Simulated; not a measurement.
# HfNCl: crystal structure

HfNCl (space group R3̄m, No. 166); a = 3.558 Å and c = 29.171 Å. This is the relaxed structure, by PBEsol.

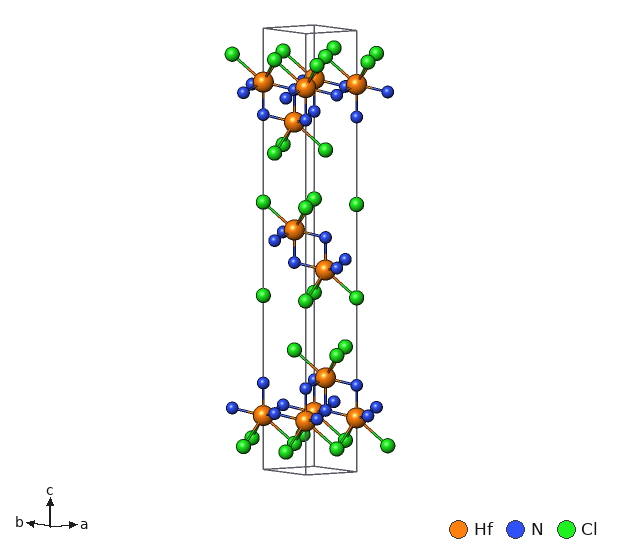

The frame is the conventional cell. Atoms beyond the cell are drawn where they complete the neighbours of those inside.

## Questions

1. How many Cl or N atoms surround each Hf, and how far away?
2. And seen from N: to which atoms is it bound?
3. And seen from Cl: to which atoms is it bound?

## Answers

1. Four N and three Cl, four at 2.10–2.15 Å and three at 2.72 Å.
2. To four Hf.
3. To three Hf.

Cost of the run (cell relaxation, PBEsol, HfNCl, 6 atoms, k-mesh 9×9×9, cutoff 420 eV): 42 s of wall time on 8 threads of Intel Xeon at 2.70GHz, shared host.
